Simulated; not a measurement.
# Bands by layer and vacuum level of the (111) face of PbO2 (18-atom slab), part 3 of 3

How far below the vacuum do the levels of the (111) face of PbO2 (18-atom slab) lie, and where along the normal do they sit? Spin–orbit coupling is left out of the bands unless a step names it.

DFT, LDA, plane-wave PAW, default files, scalar-relativistic.

So far. Step 2 (The crystal that the slab is cut from): At this lattice the functional leaves a pressure of -10.2 GPa, which narrows the bands against the functional's own equilibrium. At the Fermi level the DOS is 0.29 states/eV a cell, and on the broadened curves O 2p holds 93 % of the total there.

### 4. Layer-resolved bands, DOS and potential (continued)

Peaks of A(k,E) at the labelled points: for each region the eleven nearest the zero at most, each over 6 % of that point's highest, and the highest may be left out; weight and spread sum the levels within three half widths or 0.3 eV, so near peaks share levels. Peaks of the spectral function, the first 40 of 96 rows:

```
point  weight on  E (eV)  A (1/eV)  weight near the peak  rms spread of levels (eV)
    K      total   -3.48     10.24                     3                      0.044
    K      total   -2.84     10.68                     3                      0.039
    K      total    -2.3     9.875                     4                      0.159
    K      total   -1.88     9.756                     3                      0.061
    K      total   -0.66     15.82                     7                      0.095
    K      total   -0.52     16.53                    10                      0.148
    K      total   -0.48     16.53                    10                      0.148
    K      total    -0.3     14.76                     9                      0.152
    K      total   -0.14     11.09                     5                      0.094
    K      total    2.18     14.14                     4                      0.031
    K      total    2.62     8.396                     2                      0.007
    K        top   -4.56     0.878                 0.477                      0.135
    K        top   -4.28     1.358                 0.702                      0.183
    K        top    -4.1     1.132                 0.513                      0.101
    K        top   -3.52     1.716                 0.549                      0.047
    K        top   -2.86     2.079                 0.612                      0.041
    K        top    -2.3     1.878                 0.689                      0.135
    K        top   -1.88     1.829                 0.499                      0.051
    K        top   -0.46       3.2                 1.284                      0.122
    K        top   -0.12     3.408                 0.981                      0.067
    K        top    2.14     3.723                 0.942                      0.006
    K        top    2.62     0.508                 0.101                      0.007
    K     middle    -4.3     1.259                 1.535                      0.175
    K     middle    -4.1     1.163                 0.394                      0.101
    K     middle   -3.48     2.947                 0.867                      0.044
    K     middle   -2.86     2.261                 0.661                      0.041
    K     middle    -2.3     1.651                 0.835                      0.177
    K     middle   -1.98     2.098                 0.774                      0.064
    K     middle   -1.88     2.192                 0.774                      0.064
    K     middle   -0.68     5.765                 1.657                       0.06
    K     middle   -0.32     3.812                 1.385                      0.106
    K     middle     2.2     5.553                 1.414                      0.006
    K     middle    2.62     0.569                  0.09                      0.007
    Γ      total   -2.58     13.55                     8                      0.182
    Γ      total    -2.4      13.1                     7                      0.165
    Γ      total   -2.14     12.29                     5                      0.128
    Γ      total   -1.48     26.53                    14                      0.131
    Γ      total   -1.24     20.78                    10                      0.105
    Γ      total    -0.9     6.876                     3                      0.122
    Γ      total   -0.74     6.869                     3                      0.122
```

The DOS has structure finer than the step of the table below, so its rows give means over 2 eV, whole bins alone (the curve runs from -20.4 to 6.67 eV). Peaks (eV: height): total -17.6: 21.8, -15.3: 103, -0.5: 25.9; O 2p -2.9: 12.2, -0.5: 25.1, 2.1: 5.51; Pb 6s -17.8: 0.871, -8.1: 3.26, 2.1: 3.47, 2.6: 3.67; Pb 6p -17.5: 2.06, -3.0: 2.22, 5.8: 3.27, 6.4: 5.19; O 2s -17.6: 12.8, -16.7: 6.63, -14.0: 6.01.

DOS against E, zero at the Fermi level; means over each step; values in states/eV/cell:

```
E (eV)    total    O 2p   Pb 6s    Pb 6p    O 2s    Pb 5d
   -18     8.98  0.0558   0.343    0.931    5.38     2.24
   -16     24.4   0.316  0.0423    0.300    1.91     21.8
   -14     8.65  0.0904  0.0702    0.215    2.69     5.56
   -12   2.2e-4       0       0        0  9.6e-5   1.2e-4
   -10        0       0       0        0       0        0
    -8     3.61    1.50    1.93  0.00680   0.153   0.0188
    -6     2.10   0.832    1.01   0.0185   0.227  0.00494
    -4     9.66    7.32   0.176     1.69   0.272    0.103
    -2     10.8    9.42  0.0544    0.855   0.190    0.145
     0     10.4    9.92   0.155    0.109  0.0518    0.102
     2     5.40    3.16    1.97   0.0700  0.0778  0.00858
     4  0.00116  6.6e-4  4.4e-4   3.1e-5  1.3e-5        0
```

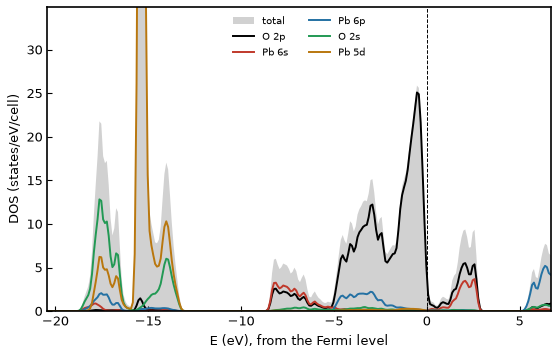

DOS against E. The peaks of deep states run off the scale.

Sums over each group's atoms; a table of it gives point samples, which can step over narrow peaks. DOS of the group against E, zero at the Fermi level; 7 of 14 lines; values in states/eV:

```
E (eV)  other layers: O 2p  middle: O 2p  other layers: Pb 6s  layer 1: O 2p  layer 3: O 2p  other layers: Pb 6p  other layers: O 2s
 -20.0                   0             0                    0              0              0                    0                   0
 -17.5              0.0629        0.0146                0.327        0.00763        0.00552                 1.76                8.61
 -15.0               0.145        0.0265               0.0494         0.0140         0.0200                0.267               0.828
 -12.5                   0             0                    0              0              0                    0                   0
 -10.0                   0             0                    0              0              0                    0                   0
  -7.5                1.34         0.335                 2.10          0.144          0.225               0.0103               0.187
  -5.0               0.968         0.318                0.338         0.0327         0.0771                0.326              0.0842
  -2.5                5.73          1.29               0.0564          0.679          0.638                0.958               0.155
   0.0                3.33         0.542               0.0573          0.575          0.406               0.0254              0.0152
   2.5                3.77         0.441                 3.07         0.0757          0.349               0.0247              0.0716
   5.0              4.6e-5             0               1.2e-4         1.6e-5         7.5e-6              0.00142              2.2e-4
```

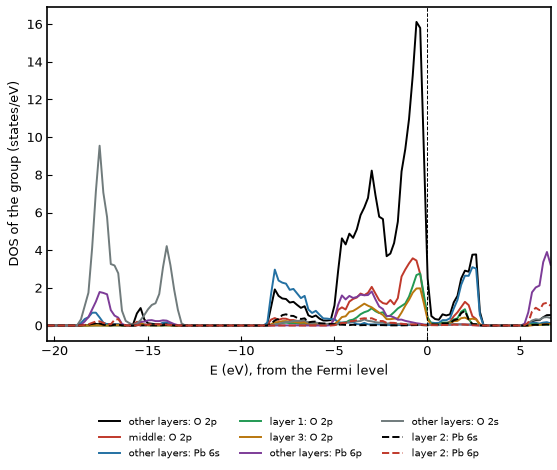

DOS of the group against E.

Simulated valence spectra by photon energy, shown to 13 eV, since a deeper line would dwarf them at some energies; the 100 % can be that line's tail at the edge; this run's widths, added to any smearing of the DOS itself: Gaussian 0.15 eV, Lorentzian 0.2 eV plus 0.05 an eV of depth. The intensity by binding energy, zero at the Fermi level; values in % of the maximum within 13 eV:

```
binding energy (eV)  21.2 eV  100 eV  1486.7 eV  2150 eV  5414.7 eV
                  0     30.7    31.0       9.09     7.12       5.82
                  2     33.9    32.6       15.3     13.1       13.1
                  4     34.5    31.9       20.3     18.5       21.4
                  6     5.65    6.61       13.0     12.9       17.2
                  8     8.89    9.39       21.8     22.4       32.7
                 10    0.606    2.84       15.1     15.2       15.7
                 12        -    6.70       41.0     41.1       41.4
```

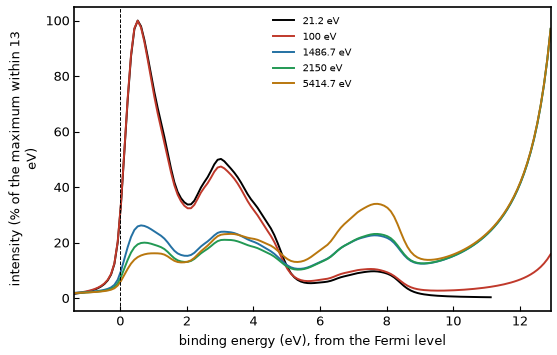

Intensity against binding energy.

Maxima picked by a test of local sharpness, so broad peaks and shoulders can be missing; peaks within 0.45 eV of a curve's cut are left out. Valence peaks, by row:

```
photon energy (eV)  binding energy (eV)  height (% of the maximum within 13 eV)  main shell  its share (%)
              21.2                  7.6                                   9.703        O 2p          87.16
              21.2                    3                                   50.25        O 2p          93.73
              21.2                 0.55                                     100        O 2p          99.55
               100                 15.3                                   156.7       Pb 5d          94.49
               100                    3                                   47.48        O 2p          94.01
               100                  0.5                                     100        O 2p          98.31
              1487                15.35                                    1095       Pb 5d          98.44
              1487                 7.65                                   22.65       Pb 6s          51.62
              1487                  3.1                                   23.96       Pb 5d          31.07
              1487                 0.65                                   26.22        O 2p          52.68
              2150                15.35                                    1115       Pb 5d          98.81
              2150                  7.7                                   23.15       Pb 6s           56.9
              2150                  3.1                                   21.03       Pb 5d          36.23
              2150                  0.7                                      20       Pb 5d          54.29
              5415                15.35                                    1135       Pb 5d          99.12
              5415                  7.7                                   34.01       Pb 6s          73.28
              5415                 3.35                                   23.17       Pb 6p          47.35
              5415                    1                                   16.17       Pb 5d          70.59
```

The planar mean, electrostatic potential oscillates, so the rows of the table below give means over windows of 1.44 Å about each position, cut where the curve ends. Its maxima inside the range that stand out by 2 % of the span (Å: eV): 8.1: -7.65, 9.5: 3.46, 11.1: -7.92, 12.6: 3.46, 14.0: -7.70, 15.6: 4.17, 17.2: -7.70, 18.6: 3.46, 20.1: -7.92, 21.6: 3.46, 23.1: -7.65. Its minima: 7.6: -9.24, 8.5: -9.48, 10.7: -9.57, 11.4: -9.34, 13.6: -9.19, 14.4: -9.21, 16.7: -9.21, 17.6: -9.19, 19.8: -9.34, 20.5: -9.57, 22.6: -9.48, 23.5: -9.24.

From the Fermi level. Planar mean, electrostatic potential against z; means over each step:

```
z (Å)  planar mean, electrostatic potential (eV)
 0.72                                       7.04
 2.16                                       7.04
 3.60                                       7.04
 5.04                                       7.01
 6.48                                       4.36
 7.92                                      -8.19
 9.36                                      -1.03
10.80                                      -8.09
12.24                                      -1.39
13.68                                      -7.42
15.12                                      -1.69
16.56                                      -5.87
18.00                                      -3.80
19.44                                      -5.16
20.88                                      -4.51
22.32                                      -4.66
23.76                                      -4.68
25.20                                       6.54
26.64                                       7.03
28.08                                       7.04
29.52                                       7.04
30.96                                       7.04
```

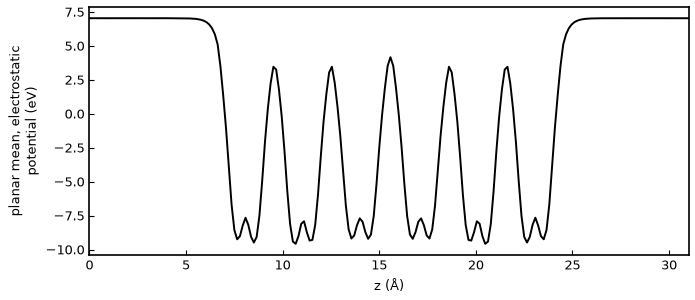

Planar mean, electrostatic potential, plotted against z.

The intensity has structure finer than the step of the table below, so its rows give means over 2 eV, whole bins alone (the curve runs from -20.4 to 1.38 eV). Peaks (eV: height): O K -3.0: 48.6, -0.5: 99.7; O K, E along x -3.0: 51.1, -0.6: 92.9; O K, E along y -3.0: 51.1, -0.6: 92.9; O K, E along z -0.5: 114.

Shapes are the site's partial DOS without matrix elements, which overweights lines from ligand s bands. The intensity by emission energy less the core level's binding energy, zero at the Fermi level; means over each step; values in % of the unpolarised maximum:

```
emission energy less the core level's binding energy (eV)    O K  O K, E along x  O K, E along y  O K, E along z
                                                      -18  0.351           0.327           0.327           0.401
                                                      -16   1.17            1.17            1.17            1.19
                                                      -14  0.743           0.740           0.740           0.750
                                                      -12  0.292           0.290           0.290           0.296
                                                      -10  0.650           0.641           0.641           0.669
                                                       -8   6.59            6.47            6.47            6.84
                                                       -6   6.24            6.31            6.31            6.10
                                                       -4   32.9            33.6            33.6            31.7
                                                       -2   46.0            47.3            47.3            43.5
                                                        0   44.4            41.7            41.7            49.4
```

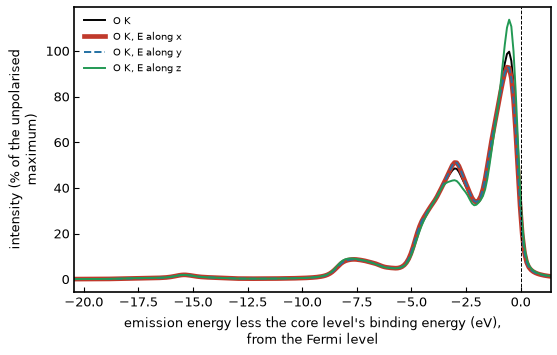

Intensity, plotted against emission energy less the core level's binding energy.

Sums over each group's atoms; left-over states aren't shared out by site. Site centres, by row:

```
       group  element  shell  occupied states  centre of occupied part (eV)  centre up to the window's top (eV)
     layer 1        O     2s            1.834                        -15.15                              -14.33
     layer 1        O     2p            4.782                        -2.001                              -1.417
     layer 2       Pb     6s            1.281                        -7.845                              -4.436
     layer 2       Pb     6p            1.324                        -7.563                              -0.758
     layer 2       Pb     5d             9.99                        -15.18                              -15.17
     layer 3        O     2s            1.803                        -15.58                              -14.84
     layer 3        O     2p            4.833                        -2.762                              -2.159
      middle        O     2s            3.625                        -15.55                              -14.64
      middle        O     2p            9.648                        -2.647                              -2.065
other layers        O     2s            14.44                        -15.51                              -14.65
other layers        O     2p            38.73                         -2.63                              -2.044
other layers       Pb     6s            6.047                        -8.274                              -4.232
other layers       Pb     6p            6.861                        -8.194                              -3.171
other layers       Pb     5d            49.95                         -15.2                               -15.2
```

Window up to 6.7 eV. Shell moments, by row:

```
element  shell  occupied states an atom  centre of occupied part (eV)  rms width of occupied part (eV)  centre up to the window's top (eV)  rms width up to the window's top (eV)
      O     2s                    1.808                        -15.49                            3.563                              -14.64                                  5.403
      O     2p                    4.833                        -2.592                            2.566                              -2.004                                  2.924
     Pb     6s                    1.221                        -8.199                            3.659                              -4.266                                  5.862
     Pb     6p                    1.364                        -8.092                            6.565                              -2.684                                  8.601
     Pb     5d                    9.991                         -15.2                            1.664                              -15.19                                  1.711
```

The broadened DOS, unweighted empty DOS by E, zero at the Fermi level; read off at these points:

```
E (eV)  broadened DOS, unweighted empty DOS (states/eV/cell)
 -0.50                                                0.0306
  0.00                                                 0.865
  0.50                                                 0.974
  1.00                                                  1.61
  1.50                                                  4.31
  2.00                                                  8.16
  2.08                                                  8.32
  2.50                                                  7.15
  3.00                                                  1.11
  3.50                                               0.00467
  4.00                                                     0
  4.50                                                2.7e-4
  5.00                                                 0.120
  5.50                                                  2.24
  6.00                                                  4.92
```

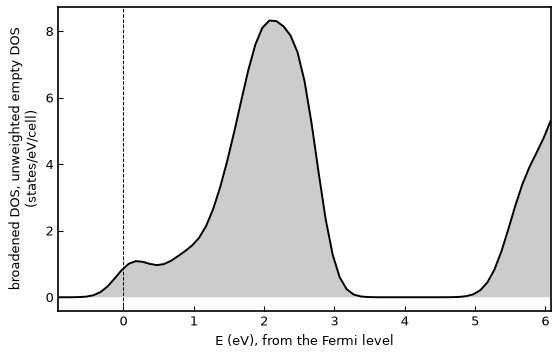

Broadened DOS, unweighted empty DOS against E.

The spectra weight each projected shell by its atomic cross section (Dirac–Hartree–Slater) and angular factor, for linear light with the analyser at 54.7° from the polarisation. Broadening, on top of any smearing of the DOS itself: a Gaussian of 0.15 eV and a Lorentzian of 0.2 eV plus 0.05 times the binding energy (full widths), Fermi edge at 77 K. Each atom is damped by exp[−depth/(λ cos θ)], θ = 0° from the normal, λ from the universal curve. Curves are cut 10 eV under the photon energy, above any shell that the free atom's threshold puts out of reach, or at the lower edge of the window: 11.2 eV at 21.2 eV, 20.4 eV at 100 eV, 20.4 eV at 1486.7 eV, 20.4 eV at 2150 eV and 20.4 eV at 5414.7 eV. Dipole terms alone, which is rough above 3 keV; no background, satellites or final-state effects.

How the area divides among the shells (%):

```
shell  21.2 eV  100 eV  1486.7 eV  2150 eV  5414.7 eV
 O 2s      0.0    13.2        8.2      6.3        4.0
 O 2p     95.6    38.5        1.5      0.8        0.2
Pb 6s      1.2     0.2        1.4      1.6        3.0
Pb 6p      3.2     0.3        0.9      1.1        1.8
Pb 5d      0.0    47.8       87.9     90.3       90.9
```

Regions along c: top from 21.6 to 27.8 Å, middle from 13.4 to 17.8 Å.

States with weight above 0.08 nearest the zero at K of the zone, within the window kept, -8.0 to 2.6 eV (levels that the program groups as degenerate share a row):

```
E (eV)  weight, total  weight, top  weight, middle
 -2.00           1.00         0.10            0.36
 -1.87           2.00         0.40            0.41
 -0.68           1.00         0.04            0.32
 -0.68           2.00         0.21            0.99
 -0.54           2.00         0.23            0.29
 -0.46           1.00         0.31            0.04
 -0.45           1.00         0.28            0.01
 -0.35           1.00         0.00            0.49
 -0.28           2.00         0.21            0.52
 -0.12           2.00         0.77            0.04
```

States with weight above 0.08 nearest the zero at Γ of the zone, within the window kept, -8.0 to 2.6 eV (levels that the program groups as degenerate share a row):

```
E (eV)  weight, total  weight, top  weight, middle
 -1.48           2.00         0.13            0.96
 -1.43           2.00         0.28            0.11
 -1.37           2.00         0.24            0.86
 -1.24           2.00         0.20            0.23
 -1.21           2.00         0.13            0.49
 -0.91           1.00         0.23            0.18
 -0.74           1.00         0.47            0.01
 -0.61           1.00         0.36            0.12
  0.24           1.00         0.17            0.22
  1.32           1.00         0.15            0.40
```

The largest force component on a free atom is 0.022 eV/Å, so the atoms are at rest for these settings too. At the Fermi level the DOS is 4.58 states/eV a cell, and on the broadened curves O 2p holds 96 % of the total there.

### 5. Summary of results

```json
{
  "work function": "7.04 eV"
}
```

The Fermi level of the (111) face of PbO2 (18-atom slab) lies 7.04 eV below the vacuum. Only the strongest levels a point were stored, too few to count surface states. At 21.2 eV the valence spectrum has its highest listed peaks within 10.8 eV at 0.6 eV (O 2p) and 3.0 eV (O 2p). At 1486.7 eV the valence spectrum has its highest listed peak within 13 eV at 0.7 eV (O 2p), and the deeper Pb 5d line at 15.3 eV is higher still (without the spin–orbit splitting that a measurement shows). The shell named is the one with most of the intensity, cross sections included, not always the one with most states there. The structure comes from a computed Materials Project entry, not from a measurement. Semilocal functionals put filled localised shells such as Pb 5d too near the top of the filled states. Spin–orbit coupling is left out, which matters for the heavy atoms here.

Measured cost of the runs behind these results (LDA, PbO2, cutoff 420 eV), all on 4 threads of Arm Neoverse V1, shared host:

| run | atoms | k-mesh | dense mesh | wall time |
| --- | --- | --- | --- | --- |
| SCF and DOS | 3 | 12×12×12 | 18×18×18 | 3.6 s |
| relaxation of atoms | 18 | 12×12×1 | – | 59 s |
| SCF, states at listed k-points and DOS | 18 | 12×12×1 | – | 45 s |

[Logs are printed without paths, hosts, clocks, repeated set-up lines and the standing remarks that a program may print on its own settings, such as how far it seeks lower states.]

[Hosts, paths, dates, database ids (printed as entryN), source tags and the programs' standing remarks are cut or masked in the printed files.]

[Maps of the electrostatic potential energy from the program leave out the sawtooth potential of an applied field or a dipole correction, so their vacuum need not be flat; work functions include it.]
